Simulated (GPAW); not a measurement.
The Ti K edge of atom 2 in BaTiO3 (P4mm), with 1 O at 1.89 Å, 4 O at 2.00 Å and 1 O at 2.13 Å (distorted octahedral, site symmetry 4mm), was computed in 2 ways: full core hole (charged cell) and no core hole. Program and functional: GPAW, PBE, Gaussian full width 0.94 eV up to 4 eV, rising linearly to 3.5 eV at 25 eV; cells of 5 and 10 atoms (the run without a hole in the smaller).

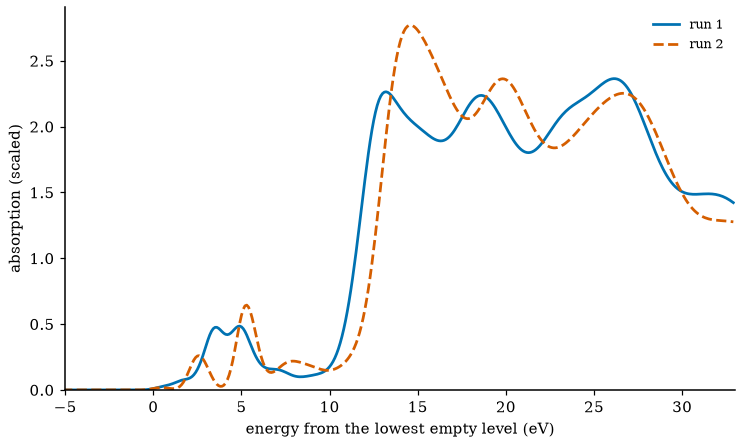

Each run is counted from its own lowest empty level or Fermi level and scaled to a mean of 1 over its first 20 eV.

The database entry behind the starting cell differs from later determinations by our own check (c/a about 0.6 % short), so it need not match the best structure at ambient conditions.

Question: Which run is which?

Run 1: no core hole (area from −2 to 6 eV 1.5, main maxima 3.6 eV (0.48), 4.9 eV (0.48), 13.2 eV (2.26), 18.6 eV (2.24) and 26.1 eV (2.36)). Run 2: full core hole (charged cell) (area from −2 to 6 eV 1.2, main maxima 2.6 eV (0.26), 5.3 eV (0.64), 14.6 eV (2.77), 19.8 eV (2.36) and 26.7 eV (2.25)). With each curve scaled to its own mean, the area from −2 to 6 eV with the hole is 1.2 against 1.5, and the centre of weight from −1 to 20 eV moves by +0.5 eV (first and strongest maxima below 20 eV: 3.6 eV (0.48), 4.9 eV (0.48), 13.2 eV (2.26) and 18.6 eV (2.24) without the hole, 2.6 eV (0.26), 5.3 eV (0.64), 14.6 eV (2.77) and 19.8 eV (2.36) with it): the weight at the onset falls. The hole also narrows the gap from 1.8 to 0.7 eV by pulling down the level that sets the zero, so features seem to sit higher above it.

Run times and hardware (GPAW, PBE, BaTiO3, cutoff 500 eV), all on 4 MPI ranks of Arm Neoverse V2, shared host:

| run | atoms | k-mesh | spectrum's k-mesh | empty bands | core hole | wall time |
| --- | --- | --- | --- | --- | --- | --- |
| SCF | 5 | 6×6×6 | – | – | – | 11 s |
| core-level spectrum | 5 | 6×6×6 | 6×6×6 | 47 | – | 26 s |
| core-level spectrum | 10 | 5×5×5 | 6×6×6 | 90 | FCH | 2.6 min |

[Hosts, paths, dates, database ids (printed as entryN), source tags and the programs' standing remarks are cut or masked in the printed files.]

[Lists of maxima count a maximum above −3 eV only where it reaches 4 % of the highest in the window and stands out from its surroundings by 2 % of it (1.5 % where it reaches 55 %); shoulders and weaker maxima are passed over, and of the rest the first, up to two pre-edge ones and the few strongest are named.]

[This study's Quantum ESPRESSO runs used version 7.5.]
